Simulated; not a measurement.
## Magnetic state of hypothetical GdYSn from several starts

A self-consistent run ends on one state, which hangs on the start. Several orders of hypothetical GdYSn are therefore started and their energies compared.

Method: PBE with U = 6 eV on Gd f; plane-wave spin-polarised DFT, collinear, default PAW files, relaxation of atoms and cell.

## Step 1: Set-up

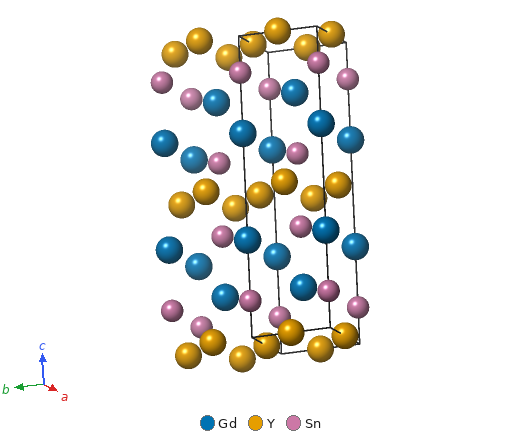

The cell as given, from a free direction (gadolinium blue, yttrium orange, tin pink). 1×2×1 cells are drawn. This picture shows the conventional cell, with its axes. Some periodic images of atoms are drawn too.

## Step 2: A first, coarse relaxation

Cell and atoms are relaxed together, until forces and stress fall under their thresholds.

Contents of input.yaml:

```yaml
crystal:
  lattice:
    - [-2.231048, 2.231048, 8.260261]
    - [2.231048, -2.231048, 8.260261]
    - [2.231048, 2.231048, -8.260261]
  atoms:
    - { symbol: Gd, position: [0.676924, 0.676924, 0.0], spin: 7.0 }
    - { symbol: Gd, position: [0.323076, 0.323076, 0.0], spin: 7.0 }
    - { symbol: "Y", position: [0.0, 0.5, 0.5] }
    - { symbol: "Y", position: [0.5, 0.0, 0.5] }
    - { symbol: Sn, position: [0.878624, 0.878624, 0.0] }
    - { symbol: Sn, position: [0.121376, 0.121376, 0.0] }
magnetization:
  spin_polarized: true
kpoints:
  mp_grid: { grid: [10, 10, 10] }
hamiltonian:
  xc: pbe
  hubbard:
    sites: [{ species: Gd, l: f, u_eff: 6.0 }]
    projectors: ortho-atomic
scf:
  occupations: { method: fermi_dirac, width: 0.1 }
  lower_state_search: "off"
relax:
  adjacent_minimum: "off"
  f_tol: 0.05
  max_steps: 40
  cell: { stress_tol: 0.5 }
```

Command:

```bash
dft run input.yaml --threads 4 --pin off --max-ram 8192MiB --backend cpu --events-out ev --progress --plain --runs-dir out
```

Numbers of over 12 decimals in the logs are rounded to 6 here.

Output:

```text
basis.fft_grid_basis auto: the FFT boxes are laid along the combinations [[1, 0, 1], [0, 1, 1], [0, 0, 1]] of the cell's own vectors, 4.462, 4.462 and 8.842 Å long. The dense box has 30×30×60 points. Along the cell's own vectors, as sized, it would have 60×60×60, 4.00 times as many. Of the 16 symmetry operations that the crystal satisfies within crystal.symmetry.tolerance (time reversal apart; of a slab, those that k [...]
Engine: dft, aarch64-unknown-linux-gnu
Pseudopotentials: kind: paw
Pseudopotential: Gd, paw, valence charge 18, recommended cutoff 420 eV (normal), Gd.paw
Pseudopotential: Y, paw, valence charge 11, recommended cutoff 420 eV (normal), Y.paw
Pseudopotential: Sn, paw, valence charge 14, recommended cutoff 420 eV (normal), Sn.paw
Functional definition: PBE
  parameter kappa = 0.804
  parameter beta = 0.066725
  exchange = pbe_x(kappa = kappa, mu = beta*pi^2/3)
  correlation = pbe_c(beta = beta)
Crystal: 6 atoms, lattice volume = 164.464 Å³
Basis set: ecut = 420 eV, 3267 PW (Γ), FFT grids on a1+a3, a2+a3, a3, exchange–correlation on 60×60×120 points (8 copies of the dense FFT grid, shifted against one another)
Bands: 60, of which v1, the nominal top of the filled ones, is band 43 counted from 1 (42 counted from 0)
Symmetry: 16 space group operations
Space group: I4/mmm (ITA 139), of the structure as read, at distance tolerance 5.5e-5 Å
Magnetic group: BNS 139.531 (UNI 1191), of the structure as read, at distance tolerance 5.5e-5 Å
k-points: 102 of 1000
Non-local potential: Gd, projectors of the file, l = 0: 3, l = 1: 2, l = 2: 2, l = 3: 3
Non-local potential: Y, projectors of the file, l = 0: 3, l = 1: 2, l = 2: 2, l = 3: 1
Non-local potential: Sn, projectors of the file, l = 0: 2, l = 1: 2, l = 2: 2, l = 3: 2
PAW form: soft (Blöchl's): semilocal exchange-correlation on the pseudo side does not see the compensation charge
PAW one-centre angular grid: Gd, 590 points (default); XC on 64 Gauss nodes
PAW one-centre angular grid: Y, 590 points (default); XC on 64 Gauss nodes
PAW one-centre angular grid: Sn, 590 points (default); XC on 64 Gauss nodes
Initial density: superposition of atomic densities (chi_scale 0.1, normalization cell, long waves kept (reshape's long-wave potential 0.01 eV rms))
Starting moments: Σ|m| = 14 μB on 2 of 6 sites
Initial wavefunctions: pseudopotential atomic-orbital guess
Functional: x = pbe(κ = 0.804, μ = 0.219515), c = pbe(β = 0.066725)
SCF iter   1: F=—  HF=-38408.852498 eV  |F-HF|=—  |Δ(HF+E_count)|=         —  Δρ=1.87e-1 (↑1.61e-1 ↓1.87e-1)  dr2=1.94e1  dr2_m=4.51e1  M=15.326 μB ∫|m|=15.521 μB  β_m=1.00  ethr=3.10e-3  ⟨swp⟩=6.4  Hψ=43986  notcnv=0
preconditioner: auto → Kerker (q_TF=auto, 2.449 Å⁻¹)  [metal: Δε(μ)=0.009 eV  Ē_g=15.753 eV  σ=0.100 eV  W_gap=0.02  n_scr=42 (ndim 8)  ℏωp=25.6 eV  f_vac=0.000  D(μ)=6.04/eV (n_scr^D=50)]
spin=Collinear: Kerker preconditioning applied to the charge; magnetization (m = ρ↑ − ρ↓) channel mixes plain (no charge-response kernel on spin).
SCF iter   2: F=—  HF=-38399.323878 eV  |F-HF|=—  |Δ(HF+E_count)|=    9.53e0  Δρ=2.46e-2 (↑1.44e-2 ↓2.46e-2)  dr2=8.87e0  dr2_m=2.54e-1  M=15.103 μB ∫|m|=15.367 μB  β_m=0.30  ethr=3.10e-3  ⟨swp⟩=3.0  Hψ=31414  notcnv=0  defer=322
SCF iter   3: F=—  HF=-38406.895914 eV  |F-HF|=—  |Δ(HF+E_count)|=    7.57e0  Δρ=1.23e-2 (↑1.23e-2 ↓1.17e-2)  dr2=2.11e-1  dr2_m=1.74e-1  M=15.512 μB ∫|m|=15.795 μB  β_m=1.00  ethr=3.10e-3  ⟨swp⟩=3.8  Hψ=26857  notcnv=0  defer=279
SCF iter   4: F=—  HF=-38409.546803 eV  |F-HF|=—  |Δ(HF+E_count)|=    2.65e0  Δρ=3.84e-3 (↑3.84e-3 ↓2.84e-3)  dr2=1.34e-1  dr2_m=3.19e-3  M=15.518 μB ∫|m|=15.842 μB  β_m=0.30  ethr=2.45e-4  ⟨swp⟩=3.9  Hψ=30397  notcnv=0  defer=55
[...]
relax step   2: F+E_penalty+E_count = -38413.70332379 eV  Δ(F+E_penalty+E_count) = -6.920e-1 eV  max|allowed force component| = 1.332e-1 eV/Å  Δτ_max = 0.1953 Å  P = +1.047 GPa  Ω = 175.402 Å³  energy of the carried Pulay correction = -1.235e-3 eV  (8 SCF iters, dr2 threshold 6.00e-7 eV, accepted)
[...]
relax step   4: F+E_penalty+E_count = -38413.72063856 eV  Δ(F+E_penalty+E_count) = -7.246e-3 eV  max|allowed force component| = 9.316e-3 eV/Å  Δτ_max = 0.0056 Å  P = +0.023 GPa  Ω = 178.728 Å³  energy of the carried Pulay correction = -1.595e-3 eV  (6 SCF iters, dr2 threshold 6.00e-7 eV, accepted)
[...]
relax step   5: F+E_penalty+E_count = -38413.72295280 eV  Δ(F+E_penalty+E_count) = -2.314e-3 eV  max|allowed force component| = 9.297e-3 eV/Å  Δτ_max = 0.0000 Å  P = +0.045 GPa  Ω = 178.728 Å³  stress off target by 8.56e-2 GPa  SCF on the basis re-selected at this cell (its energy is not comparable with the rows above)  (6 SCF iters)
basis re-selected at this cell: Δ(F+E_penalty+E_count) = -2.314e-3 eV, ΔP = +0.021 GPa vs the last step (what re-selecting the basis moved, of the pressure what is left beyond the Pulay correction that the steps carried, after the strain that the cell walked since its last selection, with what the two solves' SCF thresholds leave and, on support functions, any second-order correction that the steps lacked; it is no measure of the basis error at this ecutwfc). The dense FFT grid was sized anew with the basis: this SCF ran on 32×32×64 points, the steps before it on 30×30×60, so part of this shift can come from that change (see relax.cell in the input reference). [rest of the remark cut]
SCF converged after 6 iterations
Magnetization: 15.3969 μB (50.6984 up, 35.3016 down)
Absolute magnetization: 15.7754 μB (∫|ρ↑−ρ↓|, with the PAW one-centre terms)
Spin contamination: 0.1443 ħ² per cell (⟨S²⟩ above its minimum at these occupations)
Per-site moments (μB) at R_I (Å): [(7.276381, 1.315359), (7.276381, 1.315359), (0.045210, 1.333383), (0.045210, 1.333383), (-0.056670, 1.315359), (-0.056670, 1.315359)]
Free energy (F): -38413.722953 eV
Harris-Foulkes:  -38413.722953 eV  (|F-HF|=8.41e-9)
Internal energy: -38413.553924 eV  (E = F + TS)
E sigma→0 (E₀):  -38413.638438 eV
Entropy (-TS):   -0.169029 eV (-28.171 meV/atom)
Fermi energy:    11.240445 eV
--- Per-component energies (eV) ---
  E_band       = -502.000124
  E_kinetic    = 1796.918413
  E_local      = -7314.202722  (includes V_loc(G=0)·N_el)
  E_nonlocal   = 604.428401
  E_hartree    = 3289.430539
  E_xc         = -1580.608424
  E_vxc        = -1099.589895  (∫ρ·V_xc dr)
  E_hubbard    = 0.116367  (on-site DFT+U / exact-exchange correction)
  E_vhub       = -41.798575  (the Hubbard potential's part of the band-sum identity)
  E_paw        = -26822.115292  (= ΣΔE_a)
  E_vpaw       = -1026.616712  (= ΣTr[D̂ρ^β])
  E_aug_tail   = 0.000005  (compensation charges beyond the density's cutoff)
  E_ewald      = -8387.521211
  E_smearing   = -0.169029  (= −TS)
  E_closure    = -0.000000  (closes the sum)
  Σ components = -38413.722953   (vs F -38413.722953, Δ=0.00e0)
--- Forces (eV/Å), atoms counted from 1 ---
  atom   1  Gd    -0.00000000    -0.00000000     0.00929697
  atom   2  Gd     0.00000000     0.00000000    -0.00929697
  atom   3  Y      0.00000000     0.00000000    -0.00000000
  atom   4  Y     -0.00000000     0.00000000    -0.00000000
  atom   5  Sn     0.00000000     0.00000000    -0.00640514
  atom   6  Sn     0.00000000     0.00000000     0.00640514
  max |Σ_I F_I| component: 2.60e-18 eV/Å
--- Stress (GPa, compression-positive) ---
        0.085580       0.000000       0.000000
        0.000000       0.085580      -0.000000
        0.000000       0.000000      -0.036419
  P = ⅓ Tr σ = 0.0449 GPa (0.449 kbar)
Occupation matrices written to <dir>
--- Relaxed structure (4 steps of the walk, 4 accepted, 1 SCFs on fresh bases) ---
  F+E_penalty+E_count = -38413.72295280 eV   max|allowed force component| = 9.297e-3 eV/Å   (the final SCF, on the basis selected at the relaxed cell)
  cell:  # Å, volume = 178.7277 Å³
    - [-2.299024, 2.299024, 8.453666]
    - [2.299024, -2.299024, 8.453666]
    - [2.299024, 2.299024, -8.453666]
  atoms:
    - { symbol: Gd, position: [0.677003, 0.677003, 0] }
    - { symbol: Gd, position: [0.322997, 0.322997, 0] }
    - { symbol: Y, position: [0, 0.500000, 0.500000] }
    - { symbol: Y, position: [0.500000, 0, 0.500000] }
    - { symbol: Sn, position: [0.865605, 0.865605, 0] }
    - { symbol: Sn, position: [0.134395, 0.134395, 0] }
```

It took 3.2 min on 4 threads of Arm Neoverse V2, shared host; peak memory 2.3 GiB; 12 min of CPU time.

Relaxation path:

```tsv
step	energy less that of the first step (eV)	largest force component (eV/Å)	pressure (GPa)	volume (Å³)
1	0.0000	2.1192	7.27	164.46
2	-0.6920	0.1332	1.05	175.40
3	-0.7021	0.0266	0.38	177.21
4	-0.7093	0.0093	0.02	178.73
5*	-0.7116	0.0093	0.04	178.73
```

Relaxation steps marked * repeat the geometry before them on a plane-wave basis chosen anew for their cell, so energy and pressure can jump there.

The run keeps the 16 symmetry operations that it works with, so distortions that break them were not tested.

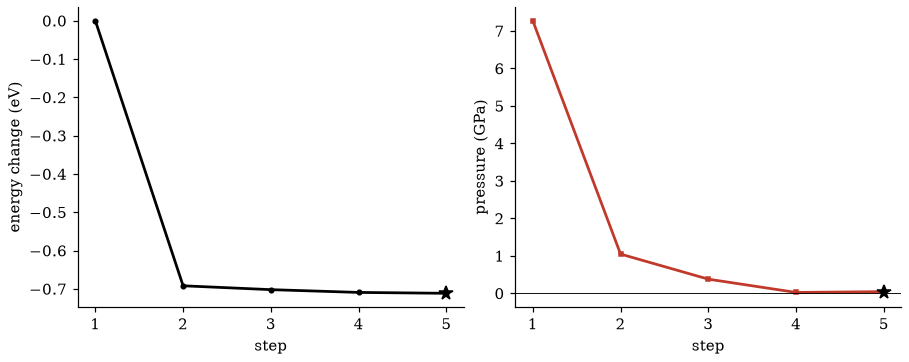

Energy and pressure along the relaxation. Stars mark steps on a basis chosen anew.

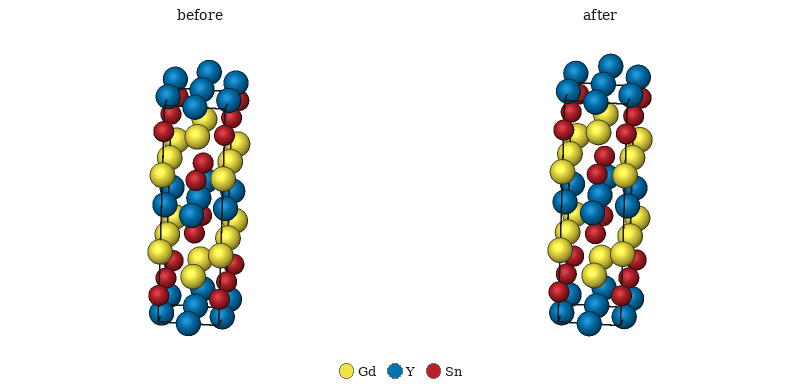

Before and after, at one scale.

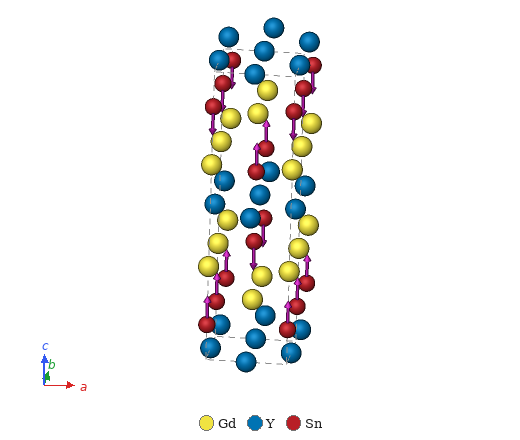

Displacements in the relaxation, exaggerated, measured against the changing cell; the longest in the cell stands for 0.22 Å. 1×2×1 conventional cells are drawn. Some periodic images of atoms are drawn too.

```tsv
conventional cell, symmetrised	before	after	change
a (Å)	4.462	4.598	+3.0 %
b (Å)	4.462	4.598	+3.0 %
c (Å)	16.521	16.907	+2.3 %
volume (Å³/atom)	27.41	29.79	+8.7 %
```

The atoms that moved most (Å, as changes of fractional coordinates times the final cell):

```tsv
atom	dx	dy	dz	length
Sn6	0.000	0.000	0.220	0.220
Sn5	0.000	0.000	-0.220	0.220
```

Final coordinates:

```cif
data_structure
_symmetry_space_group_name_H-M 'P 1'
_symmetry_Int_Tables_number 1
_cell_length_a 9.0573
_cell_length_b 9.0573
_cell_length_c 9.0573
_cell_angle_alpha 150.591
_cell_angle_beta 150.591
_cell_angle_gamma 42.074
_cell_volume 178.73
loop_
_atom_site_label
_atom_site_type_symbol
_atom_site_fract_x
_atom_site_fract_y
_atom_site_fract_z
_atom_site_occupancy
Gd1 Gd 0.67700 0.67700 0.00000 1
Gd2 Gd 0.32300 0.32300 0.00000 1
Y3 Y 0.00000 0.50000 0.50000 1
Y4 Y 0.50000 0.00000 0.50000 1
Sn5 Sn 0.86560 0.86560 0.00000 1
Sn6 Sn 0.13440 0.13440 0.00000 1
```

The relaxation ends with a largest force component of 0.0093 eV/Å and a pressure of 0.04 GPa.

## Step 3: Relaxation

This relaxation starts from the cell in which the run before ended, with a plane-wave basis chosen for that cell.

input.yaml, the sections that differ from step 2:

```yaml
crystal:
  lattice:
    - [-2.29902357, 2.29902357, 8.45366587]
    - [2.29902357, -2.29902357, 8.45366587]
    - [2.29902357, 2.29902357, -8.45366587]
  atoms:
    - { symbol: Gd, position: [0.67700331, 0.67700331, 0.0], spin: 7.0 }
    - { symbol: Gd, position: [0.32299669, 0.32299669, 0.0], spin: 7.0 }
    - { symbol: "Y", position: [0.0, 0.5, 0.5] }
    - { symbol: "Y", position: [0.5, 0.0, 0.5] }
    - { symbol: Sn, position: [0.86560492, 0.86560492, 0.0] }
    - { symbol: Sn, position: [0.13439508, 0.13439508, 0.0] }
kpoints:
  mp_grid: { grid: [14, 14, 14] }
relax:
  adjacent_minimum: "off"
  f_tol: 0.01
  max_steps: 60
  cell: {}
# magnetization, hamiltonian, scf: as in step 2
```

Output:

```text
[...]
Crystal: 6 atoms, lattice volume = 178.728 Å³
Basis set: ecut = 420 eV, 3517 PW (Γ), FFT grids on a1+a3, a2+a3, a3, exchange–correlation on 64×64×128 points (8 copies of the dense FFT grid, shifted against one another)
Bands: 60, of which v1, the nominal top of the filled ones, is band 43 counted from 1 (42 counted from 0)
Symmetry: 16 space group operations
[...]
k-points: 244 of 2744
[...]
Starting moments: Σ|m| = 14 μB on 2 of 6 sites
[...]
SCF iter   1: F=—  HF=-38409.068911 eV  |F-HF|=—  |Δ(HF+E_count)|=         —  Δρ=1.79e-1 (↑1.54e-1 ↓1.79e-1)  dr2=1.39e1  dr2_m=4.51e1  M=15.303 μB ∫|m|=15.585 μB  β_m=1.00  ethr=3.10e-3  ⟨swp⟩=6.5  Hψ=105575  notcnv=0
[...]
SCF iter  11: F=—  HF=-38413.700398 eV  |F-HF|=—  |Δ(HF+E_count)|=   2.41e-2  Δρ=8.98e-5 (↑8.98e-5 ↓7.42e-5)  dr2=7.08e-6  dr2_m=9.60e-6  M=15.398 μB ∫|m|=15.773 μB  β_m=0.30  ethr=4.85e-8  ⟨swp⟩=2.0  Hψ=50799  notcnv=0  defer=84
[...]
spin-set hold released at iteration 11 (settled: charge residual and site-moment steps within their bounds): the magnetisation degrees of freedom join the quasi-Newton model from the next iteration; the mixer history was flushed
SCF iter  12: F=—  HF=-38413.711690 eV  |F-HF|=—  |Δ(HF+E_count)|=   1.13e-2  Δρ=1.20e-4 (↑1.20e-4 ↓1.07e-4)  dr2=5.39e-6  dr2_m=2.05e-5  M=15.397 μB ∫|m|=15.772 μB  β_m=0.65  ethr=8.24e-9  ⟨swp⟩=3.0  Hψ=56280  notcnv=0  defer=83
[...]
SCF iter  17: F=-38413.723004 eV  HF=-38413.723004 eV  |F-HF|=2.26e-9  |Δ(HF+E_count)|=   4.75e-8  Δρ=2.36e-6 (↑2.36e-6 ↓1.82e-6)  dr2=1.07e-8  dr2_m=5.82e-9  M=15.394 μB ∫|m|=15.770 μB  ethr=1.16e-10  ⟨swp⟩=4.6  Hψ=91903  notcnv=0
SCF 1 converged in 17 iterations: F = -38413.723004 eV  dr2 = 1.07e-8
[...]
relax step   1: F+E_penalty+E_count = -38413.72300441 eV  Δ(F+E_penalty+E_count) = +0.000e0 eV  max|allowed force component| = 9.277e-3 eV/Å  Δτ_max = 0.0000 Å  P = +0.047 GPa  Ω = 178.728 Å³  (17 SCF iters, dr2 threshold 1.00e-7 eV, accepted)
[...]
relax step   2: F+E_penalty+E_count = -38413.72309653 eV  Δ(F+E_penalty+E_count) = -9.212e-5 eV  max|allowed force component| = 5.746e-3 eV/Å  Δτ_max = 0.0012 Å  P = -0.013 GPa  Ω = 178.962 Å³  energy of the carried Pulay correction = -2.173e-5 eV  (6 SCF iters, dr2 threshold 2.17e-8 eV, accepted)
[...]
relax step   3: F+E_penalty+E_count = -38413.72311760 eV  Δ(F+E_penalty+E_count) = -2.107e-5 eV  max|allowed force component| = 5.729e-3 eV/Å  Δτ_max = 0.0000 Å  P = -0.013 GPa  Ω = 178.962 Å³  stress off target by 1.91e-2 GPa  SCF on the basis re-selected at this cell (its energy is not comparable with the rows above)  (6 SCF iters)
[...]
SCF converged after 6 iterations
Magnetization: 15.3930 μB (50.6965 up, 35.3035 down)
Absolute magnetization: 15.7721 μB (∫|ρ↑−ρ↓|, with the PAW one-centre terms)
[...]
Per-site moments (μB) at R_I (Å): [(7.274409, 1.313299), (7.274409, 1.313299), (0.045952, 1.333900), (0.045952, 1.333900), (-0.057046, 1.313299), (-0.057046, 1.313299)]
Free energy (F): -38413.723118 eV
[...]
Internal energy: -38413.554261 eV  (E = F + TS)
E sigma→0 (E₀):  -38413.638689 eV
Entropy (-TS):   -0.168857 eV (-28.143 meV/atom)
Fermi energy:    11.223093 eV
[...]
--- Forces (eV/Å), atoms counted from 1 ---
  atom   1  Gd     0.00000000     0.00000000    -0.00518544
  atom   2  Gd     0.00000000     0.00000000     0.00518544
  atom   3  Y      0.00000000     0.00000000     0.00000000
  atom   4  Y     -0.00000000     0.00000000    -0.00000000
  atom   5  Sn     0.00000000     0.00000000     0.00572909
  atom   6  Sn     0.00000000     0.00000000    -0.00572909
  max |Σ_I F_I| component: 2.60e-18 eV/Å
--- Stress (GPa, compression-positive) ---
       -0.019105       0.000000       0.000000
        0.000000      -0.019105      -0.000000
        0.000000       0.000000      -0.000882
  P = ⅓ Tr σ = -0.0130 GPa (-0.130 kbar)
Occupation matrices written to <dir>
--- Relaxed structure (2 steps of the walk, 2 accepted, 1 SCFs on fresh bases) ---
[...]
cell:  # Å, volume = 178.9616 Å³
    - [-2.301471, 2.301471, 8.446731]
    - [2.301471, -2.301471, 8.446731]
    - [2.301471, 2.301471, -8.446731]
  atoms:
    - { symbol: Gd, position: [0.677075, 0.677075, 0] }
    - { symbol: Gd, position: [0.322925, 0.322925, 0] }
    - { symbol: Y, position: [0, 0.500000, 0.500000] }
    - { symbol: Y, position: [0.500000, 0, 0.500000] }
    - { symbol: Sn, position: [0.865536, 0.865536, 0] }
    - { symbol: Sn, position: [0.134464, 0.134464, 0] }
```

Run time: 4.9 min. Hardware: 4 threads; peak memory 4.8 GiB.

The steps of the relaxation:

```tsv
step	energy less that of the first step (eV)	largest force component (eV/Å)	pressure (GPa)	volume (Å³)
1	0.0000	0.0093	0.05	178.73
2	-0.0001	0.0057	-0.01	178.96
3*	-0.0001	0.0057	-0.01	178.96
```

Relaxation steps marked * repeat the geometry before them on a plane-wave basis chosen anew for their cell, so energy and pressure can jump there.

The run keeps the 16 symmetry operations that it works with, so distortions that break them were not tested.

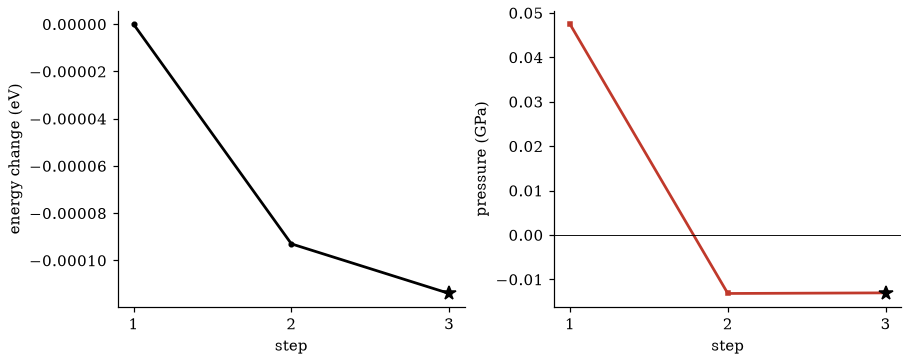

Energy and pressure along the relaxation. Stars mark steps on a basis chosen anew.

```tsv
conventional cell, symmetrised	before	after	change
a (Å)	4.598	4.603	+0.1 %
b (Å)	4.598	4.603	+0.1 %
c (Å)	16.907	16.893	-0.1 %
volume (Å³/atom)	29.79	29.83	+0.1 %
```

Final coordinates:

```xyz
6
Lattice="-2.3015 2.3015 8.4467 2.3015 -2.3015 8.4467 2.3015 2.3015 -8.4467" Properties=species:S:1:pos:R:3 pbc="T T T"
Gd    0.0000    0.0000   11.4381
Gd    0.0000    0.0000    5.4553
Y     2.3015    0.0000    0.0000
Y     0.0000    2.3015    0.0000
Sn    0.0000    0.0000   14.6219
Sn    0.0000    0.0000    2.2716
```

The cell grew by 0.1 % in volume.

[end of part 1 of 2]

[Logs and program files are shortened in this print: banners, set-up blocks, solver, clock and traceback lines can be left out without a mark of their own.]

[Logs are printed without paths, hosts, clocks, repeated set-up lines and the standing remarks that a program may print on its own settings, such as how far it seeks lower states.]

[Hosts, paths, dates, database ids (printed as entryN), source tags and the programs' standing remarks are cut or masked in the printed files.]

[Where a cell is said to come from a database of computed structures, the database is the Materials Project.]
